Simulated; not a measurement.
## Predicting a coupling of Cr (Chromium) from a short series in isotropic strain

How does one exchange coupling of Cr (Chromium) follow strain? One row of the series is withheld as a test of the fit.

Main program and level: unnamed code; PBEsol; plane-wave spin-polarised DFT, collinear, PAW, exchange couplings from one run's states; PAW set soft_1.

**1. Starting point**

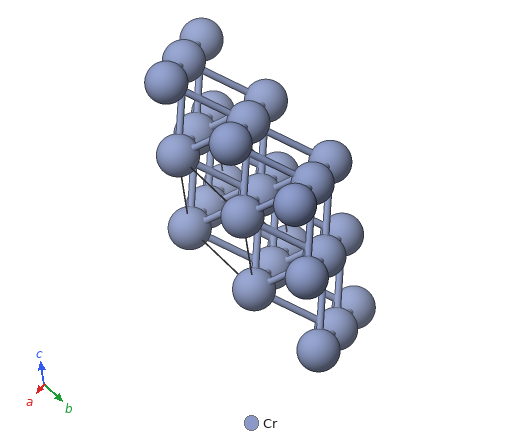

Start, viewed slightly off an axis; chromium light blue. 1×2×2 cells are drawn. Some periodic images of atoms are drawn too.

**2. The reference run**

File input.yaml:

```yaml
crystal:
  lattice:
    - [-2.8839, 2.8839, 2.8839]
    - [0.0, 0.0, 2.8839]
    - [0.0, 2.8839, 0.0]
  atoms:
    - { symbol: Cr, position: [0.0, 0.0, 0.0], spin: 0.9 }
    - { symbol: Cr, position: [0.5, 0.0, 0.0], spin: -0.9 }
magnetization:
  spin_polarized: true
kpoints:
  mp_grid: { grid: [10, 20, 20] }
  band_path:
    path:
      - [0.0, 0.0, 0.0]
      - [0.5, 0.0, 0.5]
      - [0.0, 0.0, 0.5]
      - [0.0, 0.0, 0.0]
      - [0.5, 0.5, 0.5]
      - [0.5, 0.0, 0.5]
      - [0.5, 0.5, 0.5]
    npoints: 11
hamiltonian:
  xc: pbesol
  pseudopotentials: { kind: paw, paw: { folder: soft_1 }, xc_functional: pbe }
scf:
  occupations: { method: fermi_dirac, width: 0.1 }
  lower_state_search: "off"
output:
  write_bands: true
  eigenstates:
    nscf_kmesh: { grid: [10, 20, 20] }
    top_band: c28
    exchange_couplings: { magnetic: [{ species: Cr }] }
checkpoint:
  read: ground.run
```

Started as:

```console
$ dft run input.yaml --threads 4 --pin off --max-ram 8192MiB --backend cpu --events-out ev --progress --plain --runs-dir out
```

Numbers of over 12 decimals in the logs are rounded to 6 here.

What it wrote:

```text
[...]
k-point 0 ↑: bands = [... 10 lower, 14.3465, 17.5993, 17.5993, 17.5993, 19.6327, 19.6327, 20.9885, 20.9885, ... 1 higher]
  k-point 1 ↑: bands = [... 10 lower, 14.4050, 17.5595, 17.5911, 17.6660, 19.5864, 19.6356, 20.8001, 20.8459, ... 1 higher]
  k-point 2 ↑: bands = [... 10 lower, 14.5796, 17.4453, 17.5564, 17.8578, 19.4719, 19.6453, 20.3103, 20.4538, ... 1 higher]
  k-point 145 ↓: bands = [... 10 lower, 15.9547, 16.5518, 16.5518, 16.5518, 19.5871, 19.5871, 20.4072, 20.4072, ... 1 higher]
[key lines of the parts left out:]
SCF converged after 2 iterations
Magnetization: -0.0000 μB (14.0000 up, 14.0000 down)
Free energy (F): -6698.339646 eV
Fermi energy:    18.439369 eV
```

The job ended after 5.3 min (4 threads of Arm Neoverse V2, shared host; peak memory 1.4 GiB).

The state is antiferromagnetic, the couplings are taken by the formula for constrained moments, and E = −Σ J_ij e_i·e_j over ordered pairs of unit vectors. The series follows the Cr–Cr pairs at 2.50 Å that are the strongest in this run. The other runs scale the cell and the atoms with it by 1 + ε, without relaxing, and converge the same order anew.

**3. The series**

| strain ε (%) | J (meV) | mean-field temperature (K) | largest moment (μB) | cheapest rotation on the mesh | gap |
| --- | --- | --- | --- | --- | --- |
| -1 | -10.97 | 542 | 0.64 | not negative | none |
| 0 | -21.92 | 1057 | 0.93 | not negative | none |
| +1 | -32.06 | 1528 | 1.17 | not negative | none |
| +2 | ? | ? | ? | ? | ? |
| +4 | -56.21 | 2692 | 1.77 | not negative | none |

Not in the table, since the run failed, left the order or spin state, lacked empty bands or strained the cell another way: isotropic strain -2 % and isotropic strain -4 %. The cheapest rotation is the lowest energy of a small turn of the moments; a negative one marks a state that is not the lowest by its couplings. Wanted: J at strain ε = +2 %.

**4. The fit**

J is a net of several terms, and no law is assured; as a first guess try a power of the distance, |J| ∝ d^(−n), a straight line of ln|J| against ln(1 + ε): ln|J| = a + b ln(1 + ε), with n = −b.

| x = ln(1 + ε) | y = ln\|J\| | x − x̄ | y − ȳ | fit |
| --- | --- | --- | --- | --- |
| -0.01005 | 2.395 | -0.0198 | -0.850 | 2.638 |
| 0 | 3.087 | -0.00978 | -0.157 | 2.945 |
| 0.009950 | 3.468 | 1.7e-4 | 0.223 | 3.250 |
| 0.03922 | 4.029 | 0.0294 | 0.784 | 4.146 |

With x̄ = 0.009780 and ȳ = 3.245, least squares gives b = Σ(x − x̄)(y − ȳ)/Σ(x − x̄)² = 30.62 and a = ȳ − b x̄ = 2.945. At x = 0.01980 the line gives y = 3.552, so J = -34.9 meV.

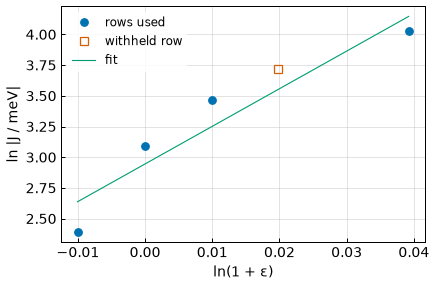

The straight-line fit, with the withheld run beside it.

**5. Outcome**

```json
{
  "J predicted by the fit": "-34.9 meV",
  "J of the withheld run": "-41.4 meV",
  "mean-field temperature of the withheld run": "1963 K",
  "largest moment of the withheld run": "1.38 μB",
  "its cheapest rotation and gap": "not negative, none"
}
```

In words: The fit predicts -34.9 meV, and the withheld run gave -41.4 meV: a miss of 16 %. The line holds the rows used within 28 % of J, so this law does not describe the series. No exponent is read from so poor a fit.

To bear in mind: Computed site moments are counted inside spheres whose size follows the cell. Atoms were strained with the cell and not relaxed. Temperatures are mean-field values for classical spins, which lie above the model's own transition. Against total energies, removing the moments altogether costs 8.2 meV a magnetic atom in free energy at this smearing and 12 meV at zero width, no more than the order of the 137 meV that disordering costs in the model, so a model of fixed moments is doubtful. The cell is a database entry; whether it is the phase that this substance takes at low temperature was not checked, so the results belong to this structure alone. The program's own search for lower states was off in the run that this rests on.

[Logs and program files are shortened in this print: banners, set-up blocks, solver, clock and traceback lines can be left out without a mark of their own.]

[Logs are printed without paths, hosts, clocks, repeated set-up lines and the standing remarks that a program may print on its own settings, such as how far it seeks lower states.]

[Hosts, paths, dates, database ids (printed as entryN), source tags and the programs' standing remarks are cut or masked in the printed files.]

[Where a cell is said to come from a database of computed structures, the database is the Materials Project.]
